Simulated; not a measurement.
# Preparing Cs2S (Pnma) as a host crystal

Aim: the runs on the perfect crystal Cs2S (Pnma) that a defect calculation needs first.

Program: an electronic-structure code. Level of theory: plane-wave PAW DFT, LDA; single point of the host's primitive cell on a dense mesh, in the first sound run; inputs show where later runs differ. Results are calculated unless marked as measured.

**1. Set-up**

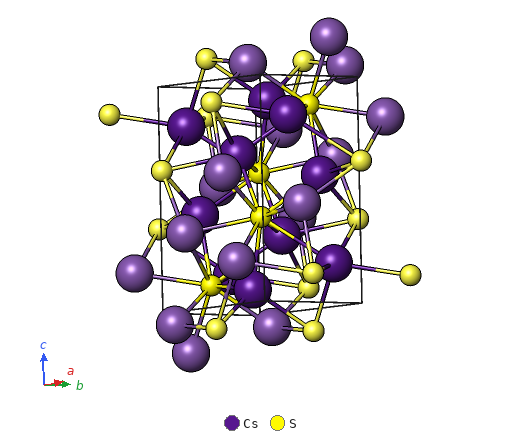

The cell as given, from a free direction (caesium purple, sulfur yellow). Some periodic images of atoms are drawn too.

**2. Primitive cell on a dense mesh**

A dense mesh gives the host's converged energy, against which the supercell's sampling is tested.

dense/input.yaml

```yaml
crystal:
  lattice:
    - [8.2428210144, 0.0, 0.0]
    - [0.0, 5.1862888707, 0.0]
    - [0.0, 0.0, 10.1080324961]
  atoms:
    - { symbol: Cs, position: [0.4705477449, 0.75, 0.3248253579] }
    - { symbol: Cs, position: [0.5294522551, 0.25, 0.6751746421] }
    - { symbol: Cs, position: [0.9705477449, 0.75, 0.1751746421] }
    - { symbol: Cs, position: [0.0294522551, 0.25, 0.8248253579] }
    - { symbol: Cs, position: [0.3536154441, 0.75, 0.9276789096] }
    - { symbol: Cs, position: [0.6463845559, 0.25, 0.0723210904] }
    - { symbol: Cs, position: [0.8536154441, 0.75, 0.5723210904] }
    - { symbol: Cs, position: [0.1463845559, 0.25, 0.4276789096] }
    - { symbol: S, position: [0.2578892914, 0.75, 0.6123920437] }
    - { symbol: S, position: [0.7421107086, 0.25, 0.3876079563] }
    - { symbol: S, position: [0.7578892914, 0.75, 0.8876079563] }
    - { symbol: S, position: [0.2421107086, 0.25, 0.1123920437] }
basis:
  ecutwfc: 420
  xc_grid: 2
hamiltonian:
  xc: lda
kpoints:
  mp_grid: { grid: [4, 6, 3] }
scf:
  occupations: { method: fermi_dirac, width: 0.01 }
  max_iter: 80
```

On the command line:

```bash
dft run input.yaml --threads 4 --pin off --max-ram 7536MiB --backend cpu --events-out ev --progress --plain --runs-dir out
```

Numbers of over 12 decimals in the logs are rounded to 6 here.

Log:

```text
Engine: dft, x86_64-unknown-linux-gnu
Pseudopotentials: kind: paw
Pseudopotential: Cs, paw, valence charge 9, recommended cutoff 420 eV (normal), Cs.paw
Pseudopotential: S, paw, valence charge 6, recommended cutoff 420 eV (normal), S.paw
Functional definition: SPW92
  exchange = slater_x
  correlation = pw_c
Crystal: 12 atoms, lattice volume = 432.115 Å³
Basis set: ecut = 420 eV, 8471 PW (Γ), exchange–correlation on 120×72×144 points (8 copies of the dense FFT grid, shifted against one another)
Bands: 60, of which v1, the nominal top of the filled ones, is band 48 counted from 1 (47 counted from 0)
Symmetry: 8 space group operations
Space group: Pnma (ITA 62), of the structure as read, at distance tolerance 7.6e-5 Å
k-points: 24 of 72
Non-local potential: Cs, projectors of the file, l = 0: 3, l = 1: 2, l = 2: 2, l = 3: 2
Non-local potential: S, projectors of the file, l = 0: 2, l = 1: 2, l = 2: 2
PAW form: soft (Blöchl's): semilocal exchange-correlation on the pseudo side does not see the compensation charge
PAW frozen core: Cs, regenerated for the run's functional, and the local potential with it (the file was generated under x = pbe(κ = 0.804, μ = 0.219515), c = pbe(β = 0.066725))
PAW frozen core: S, regenerated for the run's functional, and the local potential with it (the file was generated under x = pbe(κ = 0.804, μ = 0.219515), c = pbe(β = 0.066725))
PAW one-centre angular grid: Cs, 194 points (default); XC on 64 Gauss nodes
PAW one-centre angular grid: S, 110 points (default); XC on 64 Gauss nodes
Initial density: superposition of atomic densities (neutral atoms: chi_scale 0, normalization atom), corrected by the library's trained network
Initial wavefunctions: pseudopotential atomic-orbital guess
Functional: x = slater, c = lda
SCF iter   1: F=—  HF=-47530.682561 eV  |F-HF|=—  |Δ(HF+E_count)|=         —  Δρ=4.75e-3  dr2=1.65e-1  ethr=1.77e-3  ⟨swp⟩=13.4  Hψ=8774  notcnv=0  defer=2
preconditioner: auto → Resta (q_TF=auto, 2.123 Å⁻¹)  ε∞=3.7  [insulator: Δε(μ)=2.165 eV  Ē_g=9.754 eV  σ=0.010 eV  W_gap=1.00  n_scr=72 (ndim 8)  ℏωp=16.0 eV  f_vac=0.000  D(μ)=0.00/eV (n_scr^D=0)  ε∞_Penn≈3.7]
SCF iter   2: F=—  HF=-47530.642907 eV  |F-HF|=—  |Δ(HF+E_count)|=   3.97e-2  Δρ=2.26e-3  dr2=1.88e-2  ethr=1.72e-4  ⟨swp⟩=2.6  Hψ=2891  notcnv=0  defer=121
SCF iter   3: F=—  HF=-47530.638780 eV  |F-HF|=—  |Δ(HF+E_count)|=   4.13e-3  Δρ=7.78e-4  dr2=3.07e-3  ethr=1.96e-5  ⟨swp⟩=2.0  Hψ=2248  notcnv=0  defer=61
automatic band count: iteration 3 solves 57 bands in place of 60: the levels show a gap, and the empty bands left out lie too high to hold charge; the band table lists the bands solved (type scf.n_extra_bands for more)
SCF iter   4: F=—  HF=-47530.638326 eV  |F-HF|=—  |Δ(HF+E_count)|=   4.55e-4  Δρ=1.07e-4  dr2=6.30e-5  ethr=3.20e-6  ⟨swp⟩=2.0  Hψ=1612  notcnv=0  defer=61
SCF iter   5: F=—  HF=-47530.638409 eV  |F-HF|=—  |Δ(HF+E_count)|=   8.35e-5  Δρ=2.15e-5  dr2=2.35e-6  ethr=6.56e-8  ⟨swp⟩=2.6  Hψ=2466  notcnv=0  defer=61
SCF iter   6: F=-47530.638411 eV  HF=-47530.638411 eV  |F-HF|=1.01e-8  |Δ(HF+E_count)|=   1.48e-6  Δρ=2.96e-6  dr2=5.30e-8  ethr=4.50e-10  ⟨swp⟩=2.1  Hψ=2619  notcnv=0
SCF 1 converged in 6 iterations: F = -47530.638411 eV  dr2 = 5.30e-8
  greatest PAW one-centre occupation: 0.929 electrons in one spin orbital (limit 2), on the Cs atom at site 5 (counted from 0), in its partial waves of l = 0
SCF converged after 6 iterations
Free energy (F): -47530.638411 eV
Harris-Foulkes:  -47530.638411 eV  (|F-HF|=1.01e-8)
Internal energy: -47530.638411 eV  (E = F + TS)
E sigma→0 (E₀):  -47530.638411 eV
Fermi energy:    6.880783 eV
--- Per-component energies (eV) ---
  E_band       = -271.253269
  E_kinetic    = 1580.868901
  E_local      = -1995.109741  (includes V_loc(G=0)·N_el)
  E_nonlocal   = 378.766440
  E_hartree    = 674.611526
  E_xc         = -1777.850651
  E_vxc        = -1377.541671  (∫ρ·V_xc dr)
  E_paw        = -41498.618027  (= ΣΔE_a)
  E_vpaw       = -207.462288  (= ΣTr[D̂ρ^β])
  E_aug_tail   = -0.000004  (compensation charges beyond the density's cutoff)
  E_ewald      = -4896.084094
  E_core_change = 2.777240  (= ΣΔE_core)
  E_smearing   = -0.000000  (= −TS)
  E_closure    = 0.000000  (closes the sum)
  Σ components = -47530.638411   (vs F -47530.638411, Δ=0.00e0)
```

The job ended after 5.1 s (4 threads of Intel Xeon Platinum 8488C (Sapphire Rapids), shared host; peak memory 1.3 GiB).

**3. Self-consistent run**

This step: plane-wave PAW DFT, LDA; single point of the defect-free supercell, a test of its k-points.

System of this step: Cs2S (Pnma). The structure is orthorhombic, space group Pnma (No. 62). Conventional cell: a = 8.243 Å, b = 5.186 Å, c = 10.108 Å, α = 90.00°, β = 90.00°, γ = 90.00°. Nearest to Cs lie 5 S at 3.39 to 3.86 Å and 2 Cs at 3.87 Å. Nearest to Cs lie 4 S at 3.28 to 3.36 Å. Nearest to S lie 9 Cs at 3.28 to 3.86 Å. Farther neighbours and most contacts between anions are not listed.

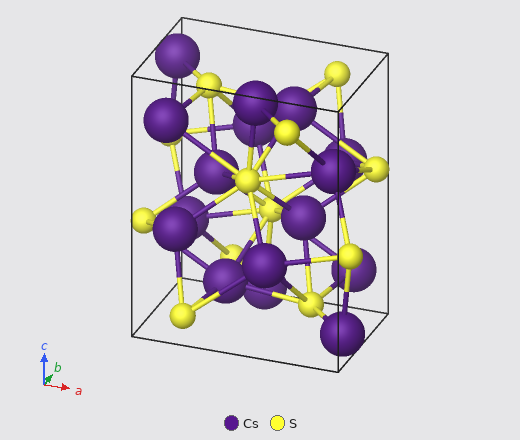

The cell of this step (caesium purple, sulfur yellow). Some periodic images of atoms are drawn too.

pristine.sampling/input.yaml

```yaml
crystal:
  lattice:
    - [8.2428210144, 5.1862888707, 0.0]
    - [-8.2428210144, 5.1862888707, 0.0]
    - [0.0, 0.0, 10.1080324961]
  atoms:
    - { symbol: Cs, position: [0.1102738724, 0.6397261276, 0.3248253579] }
    - { symbol: Cs, position: [0.6102738724, 0.1397261276, 0.3248253579] }
    - { symbol: Cs, position: [0.3897261276, 0.8602738724, 0.6751746421] }
    - { symbol: Cs, position: [0.8897261276, 0.3602738724, 0.6751746421] }
    - { symbol: Cs, position: [0.3602738724, 0.3897261276, 0.1751746421] }
    - { symbol: Cs, position: [0.8602738724, 0.8897261276, 0.1751746421] }
    - { symbol: Cs, position: [0.1397261276, 0.1102738724, 0.8248253579] }
    - { symbol: Cs, position: [0.6397261276, 0.6102738724, 0.8248253579] }
    - { symbol: Cs, position: [0.051807722, 0.698192278, 0.9276789096] }
    - { symbol: Cs, position: [0.551807722, 0.198192278, 0.9276789096] }
    - { symbol: Cs, position: [0.448192278, 0.801807722, 0.0723210904] }
    - { symbol: Cs, position: [0.948192278, 0.301807722, 0.0723210904] }
    - { symbol: Cs, position: [0.301807722, 0.448192278, 0.5723210904] }
    - { symbol: Cs, position: [0.801807722, 0.948192278, 0.5723210904] }
    - { symbol: Cs, position: [0.198192278, 0.051807722, 0.4276789096] }
    - { symbol: Cs, position: [0.698192278, 0.551807722, 0.4276789096] }
    - { symbol: S, position: [0.0039446457, 0.7460553543, 0.6123920437] }
    - { symbol: S, position: [0.5039446457, 0.2460553543, 0.6123920437] }
    - { symbol: S, position: [0.4960553543, 0.7539446457, 0.3876079563] }
    - { symbol: S, position: [0.9960553543, 0.2539446457, 0.3876079563] }
    - { symbol: S, position: [0.2539446457, 0.4960553543, 0.8876079563] }
    - { symbol: S, position: [0.7539446457, 0.9960553543, 0.8876079563] }
    - { symbol: S, position: [0.2460553543, 0.0039446457, 0.1123920437] }
    - { symbol: S, position: [0.7460553543, 0.5039446457, 0.1123920437] }
basis:
  ecutwfc: 420
  xc_grid: 2
hamiltonian:
  xc: lda
kpoints:
  mp_grid: { grid: [1, 1, 1] }
scf:
  occupations: { method: fermi_dirac, width: 0.01 }
  max_iter: 80
```

Log:

```text
[...]
Crystal: 24 atoms, lattice volume = 864.230 Å³
Basis set: ecut = 420 eV, 16951 PW (Γ), exchange–correlation on 144×144×144 points (8 copies of the dense FFT grid, shifted against one another)
Bands: 120, of which v1, the nominal top of the filled ones, is band 96 counted from 1 (95 counted from 0)
Symmetry: 16 space group operations
[...]
k-points: 1
[...]
SCF iter   1: F=—  HF=-95060.492800 eV  |F-HF|=—  |Δ(HF+E_count)|=         —  Δρ=3.97e-3  dr2=1.67e-1  ethr=1.77e-3  ⟨swp⟩=13.0  Hψ=707  notcnv=0
[...]
SCF iter   6: F=-95060.445146 eV  HF=-95060.445146 eV  |F-HF|=1.19e-8  |Δ(HF+E_count)|=   1.31e-6  Δρ=2.50e-6  dr2=9.25e-8  ethr=4.50e-10  ⟨swp⟩=3.0  Hψ=235  notcnv=0
SCF 1 converged in 6 iterations: F = -95060.445146 eV  dr2 = 9.25e-8
[...]
SCF converged after 6 iterations
Free energy (F): -95060.445146 eV
[...]
Internal energy: -95060.445146 eV  (E = F + TS)
E sigma→0 (E₀):  -95060.445146 eV
Fermi energy:    6.873039 eV
[...]
```

The job ended after 1.3 s (4 threads; peak memory 0.72 GiB).

Numbers from this step:

```
energy over dense mesh : 0.03465 eV/atom
```

**4. Defect free supercell relaxed from its symmetric sites**

This cell, the one that will hold the defects, is built from the relaxed host. Its coarser k-points can move the atoms a little, so it is relaxed from the symmetric sites, as the reference for the test of stability.

This step: plane-wave PAW DFT, LDA; relaxation of the defect-free supercell from its symmetric sites.

pristine.symmetric/input.yaml, as its differences from pristine.sampling/input.yaml of step 3:

```diff
@@ -40 +40,12 @@
   max_iter: 80
+output:
+  forces: true
+relax:
+  f_tol: 0.01
+  max_steps: 60
+  escape_saddle: false
+checkpoint:
+  write: "../pristine.symmetric.run"
+  compress: false
+  write_wavefunctions: false
+  write_every: 100000
```

Log:

```text
[... repeated set-up lines and file paths are left out, and long positions are rounded to six places ...]
[...]
Crystal: 24 atoms, lattice volume = 864.230 Å³
Basis set: ecut = 420 eV, 16951 PW (Γ), exchange–correlation on 144×144×144 points (8 copies of the dense FFT grid, shifted against one another)
Bands: 120, of which v1, the nominal top of the filled ones, is band 96 counted from 1 (95 counted from 0)
Symmetry: 16 space group operations
[...]
k-points: 1
[...]
SCF iter   1: F=—  HF=-95060.492800 eV  |F-HF|=—  |Δ(HF+E_count)|=         —  Δρ=3.97e-3  dr2=1.67e-1  ethr=1.77e-3  ⟨swp⟩=13.0  Hψ=707  notcnv=0
[...]
SCF iter   6: F=-95060.445146 eV  HF=-95060.445146 eV  |F-HF|=1.29e-8  |Δ(HF+E_count)|=   1.31e-6  Δρ=2.45e-6  dr2=8.90e-8  ethr=1.29e-9  ⟨swp⟩=2.0  Hψ=416  notcnv=0
SCF 1 converged in 6 iterations: F = -95060.445146 eV  dr2 = 8.90e-8
[...]
relax step   1: F+E_penalty+E_count = -95060.44514606 eV  Δ(F+E_penalty+E_count) = +0.000e0 eV  max|allowed force component| = 8.613e-2 eV/Å  Δτ_max = 0.0000 Å  (6 SCF iters, dr2 threshold 2.50e-6 eV, accepted)
[... the SCF cycles and remarks between the steps are left out from here to the last step ...]
relax step   2: F+E_penalty+E_count = -95060.48522267 eV  Δ(F+E_penalty+E_count) = -4.008e-2 eV  max|allowed force component| = 5.350e-2 eV/Å  Δτ_max = 0.0451 Å  (6 SCF iters, dr2 threshold 4.64e-7 eV, accepted)
relax step   3: F+E_penalty+E_count = -95060.50071555 eV  Δ(F+E_penalty+E_count) = -1.549e-2 eV  max|allowed force component| = 3.342e-2 eV/Å  Δτ_max = 0.0517 Å  (6 SCF iters, dr2 threshold 1.79e-7 eV, accepted)
relax step   4: F+E_penalty+E_count = -95060.50396123 eV  Δ(F+E_penalty+E_count) = -3.246e-3 eV  max|allowed force component| = 3.339e-2 eV/Å  Δτ_max = 0.0620 Å  (6 SCF iters, dr2 threshold 4.31e-7 eV, accepted)
relax step   5: F+E_penalty+E_count = -95060.50822679 eV  Δ(F+E_penalty+E_count) = -4.266e-3 eV  max|allowed force component| = 4.653e-3 eV/Å  Δτ_max = 0.0224 Å  (5 SCF iters, dr2 threshold 4.35e-7 eV, accepted)
iter 1 solved again at ethr=1.07e-10 eV; its pass at ethr=3.10e-3 eV (dr2=2.06e-7 eV) is discarded
[...]
SCF iter   2: F=-95060.508227 eV  HF=-95060.508227 eV  |F-HF|=7.00e-9  |Δ(HF+E_count)|=   2.18e-9  Δρ=2.20e-6  dr2=7.00e-8  ethr=5.21e-11  ⟨swp⟩=3.0  Hψ=344  notcnv=0
SCF 6 converged in 2 iterations: F = -95060.508227 eV  dr2 = 7.00e-8
relax step   6: F+E_penalty+E_count = -95060.50822683 eV  Δ(F+E_penalty+E_count) = -4.092e-8 eV  max|allowed force component| = 4.650e-3 eV/Å  Δτ_max = 0.0000 Å  (2 SCF iters, accepted)
SCF converged after 2 iterations
Free energy (F): -95060.508227 eV
[...]
Internal energy: -95060.508227 eV  (E = F + TS)
E sigma→0 (E₀):  -95060.508227 eV
Fermi energy:    6.867599 eV
[...]
--- Forces (eV/Å), atoms counted from 1 ---
  atom   1  Cs    -0.00220607     0.00000000    -0.00118862
  atom   2  Cs    -0.00220607     0.00000000    -0.00118862
  atom   3  Cs     0.00220607     0.00000000     0.00118862
  atom   4  Cs     0.00220607     0.00000000     0.00118862
  atom   5  Cs    -0.00220607     0.00000000     0.00118862
  atom   6  Cs    -0.00220607     0.00000000     0.00118862
  atom   7  Cs     0.00220607    -0.00000000    -0.00118862
  atom   8  Cs     0.00220607    -0.00000000    -0.00118862
  atom   9  Cs    -0.00180901     0.00000000    -0.00165182
  atom  10  Cs    -0.00180901     0.00000000    -0.00165182
  atom  11  Cs     0.00180901    -0.00000000     0.00165182
  atom  12  Cs     0.00180901     0.00000000     0.00165182
  atom  13  Cs    -0.00180901    -0.00000000     0.00165182
  atom  14  Cs    -0.00180901    -0.00000000     0.00165182
  atom  15  Cs     0.00180901     0.00000000    -0.00165182
  atom  16  Cs     0.00180901     0.00000000    -0.00165182
  atom  17  S      0.00465043     0.00000000    -0.00107606
  atom  18  S      0.00465043     0.00000000    -0.00107606
  atom  19  S     -0.00465043     0.00000000     0.00107606
  atom  20  S     -0.00465043     0.00000000     0.00107606
  atom  21  S      0.00465043    -0.00000000     0.00107606
  atom  22  S      0.00465043     0.00000000     0.00107606
  atom  23  S     -0.00465043     0.00000000    -0.00107606
  atom  24  S     -0.00465043     0.00000000    -0.00107606
  max |Σ_I F_I| component: 1.73e-18 eV/Å
--- Relaxed structure (6 steps of the walk, 6 accepted, 0 SCFs on fresh bases) ---
  F+E_penalty+E_count = -95060.50822683 eV   max|allowed force component| = 4.650e-3 eV/Å
  atoms:
    - { symbol: Cs, position: [0.117440, 0.632560, 0.322215] }
    - { symbol: Cs, position: [0.617440, 0.132560, 0.322215] }
    - { symbol: Cs, position: [0.382560, 0.867440, 0.677785] }
    - { symbol: Cs, position: [0.882560, 0.367440, 0.677785] }
    - { symbol: Cs, position: [0.367440, 0.382560, 0.177785] }
    - { symbol: Cs, position: [0.867440, 0.882560, 0.177785] }
    - { symbol: Cs, position: [0.132560, 0.117440, 0.822215] }
    - { symbol: Cs, position: [0.632560, 0.617440, 0.822215] }
    - { symbol: Cs, position: [0.051699, 0.698301, 0.921882] }
    - { symbol: Cs, position: [0.551699, 0.198301, 0.921882] }
    - { symbol: Cs, position: [0.448301, 0.801699, 0.078118] }
    - { symbol: Cs, position: [0.948301, 0.301699, 0.078118] }
    - { symbol: Cs, position: [0.301699, 0.448301, 0.578118] }
    - { symbol: Cs, position: [0.801699, 0.948301, 0.578118] }
    - { symbol: Cs, position: [0.198301, 0.051699, 0.421882] }
    - { symbol: Cs, position: [0.698301, 0.551699, 0.421882] }
    - { symbol: S, position: [0.002761, 0.747239, 0.604710] }
    - { symbol: S, position: [0.502761, 0.247239, 0.604710] }
    - { symbol: S, position: [0.497239, 0.752761, 0.395290] }
    - { symbol: S, position: [0.997239, 0.252761, 0.395290] }
    - { symbol: S, position: [0.252761, 0.497239, 0.895290] }
    - { symbol: S, position: [0.752761, 0.997239, 0.895290] }
    - { symbol: S, position: [0.247239, 0.002761, 0.104710] }
    - { symbol: S, position: [0.747239, 0.502761, 0.104710] }
```

Wall time 6.7 s (4 threads); peak memory 0.74 GiB.

Relaxation path:

| step | energy less that of the first step (eV) | largest force component (eV/Å) |
| --- | --- | --- |
| 1 | 0.0000 | 0.0861 |
| 2 | -0.0401 | 0.0535 |
| 3 | -0.0556 | 0.0334 |
| 4 | -0.0588 | 0.0334 |
| 5 | -0.0631 | 0.0047 |
| 6 | -0.0631 | 0.0046 |

Forces are held to the 16 operations that the run works with; a distortion that breaks them can't arise in this run.

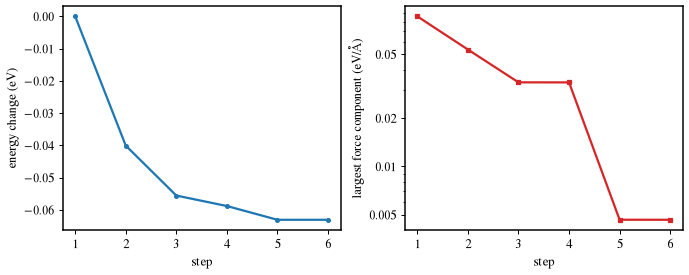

Energy and largest force along the relaxation.

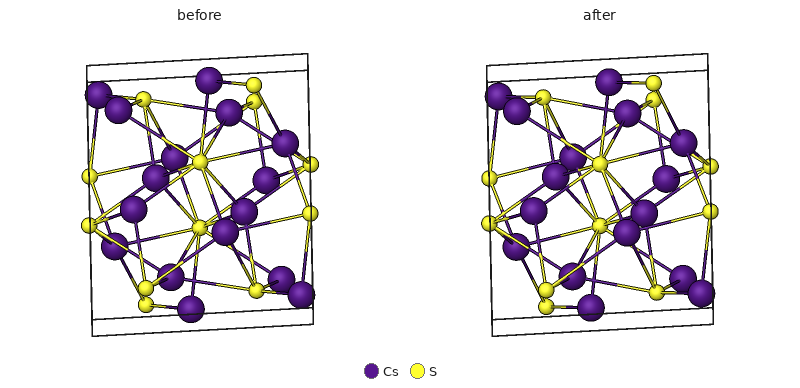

The structure before and after the relaxation, drawn at the same scale.

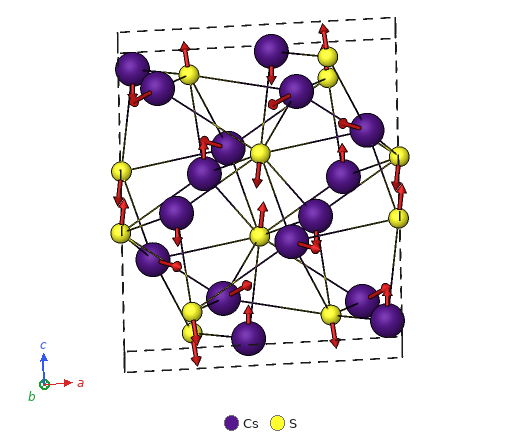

Displacements in the relaxation, exaggerated; the longest in the cell stands for 0.12 Å. Some periodic images of atoms are drawn too.

The atoms that moved most (Å):

| atom | dx | dy | dz | length |
| --- | --- | --- | --- | --- |
| Cs8 | -0.118 | 0.000 | -0.026 | 0.121 |
| Cs6 | 0.118 | 0.000 | 0.026 | 0.121 |
| Cs4 | -0.118 | 0.000 | 0.026 | 0.121 |
| Cs7 | -0.118 | 0.000 | -0.026 | 0.121 |
| Cs1 | 0.118 | 0.000 | -0.026 | 0.121 |
| Cs2 | 0.118 | 0.000 | -0.026 | 0.121 |
| Cs3 | -0.118 | 0.000 | 0.026 | 0.121 |
| Cs5 | 0.118 | 0.000 | 0.026 | 0.121 |

Final coordinates:

```xyz
24
Lattice="8.2428 5.1863 0.0000 -8.2428 5.1863 0.0000 0.0000 0.0000 10.1080" Properties=species:S:1:pos:R:3 pbc="T T T"
Cs   -4.2460    3.8897    3.2570
Cs    3.9968    3.8897    3.2570
Cs   -3.9968    6.4829    6.8511
Cs    4.2460    6.4829    6.8511
Cs   -0.1246    3.8897    1.7971
Cs   -0.1246    9.0760    1.7971
Cs    0.1246    1.2966    8.3110
Cs    0.1246    6.4829    8.3110
Cs   -5.3298    3.8897    9.3184
Cs    2.9130    3.8897    9.3184
Cs   -2.9130    6.4829    0.7896
Cs    5.3298    6.4829    0.7896
Cs   -1.2084    3.8897    5.8436
Cs   -1.2084    9.0760    5.8436
Cs    1.2084    1.2966    4.2644
Cs    1.2084    6.4829    4.2644
S    -6.1366    3.8897    6.1124
S     2.1062    3.8897    6.1124
S    -2.1062    6.4829    3.9956
S     6.1366    6.4829    3.9956
S    -2.0152    3.8897    9.0496
S    -2.0152    9.0760    9.0496
S     2.0152    1.2966    1.0584
S     2.0152    6.4829    1.0584
```

The relaxation ends 2.6 meV an atom lower, with a largest force component of 0.0046 eV/Å.

(Continued in part 2 of 2.)

[Logs are printed without paths, hosts, clocks, repeated set-up lines and the standing remarks that a program may print on its own settings, such as how far it seeks lower states.]

[Hosts, paths, dates, database ids (printed as entryN), source tags and the programs' standing remarks are cut or masked in the printed files.]

[Runs of the host that timed out are not shown.]

[For some hosts the program warned that the k-mesh of the response run may be too coarse for force constants and the static dielectric constant; such warnings are not always shown.]

[The program warned that the k-mesh of a response run behind this text may be too coarse: force constants, and the static dielectric constant and all else formed from them, are not shown converged.]
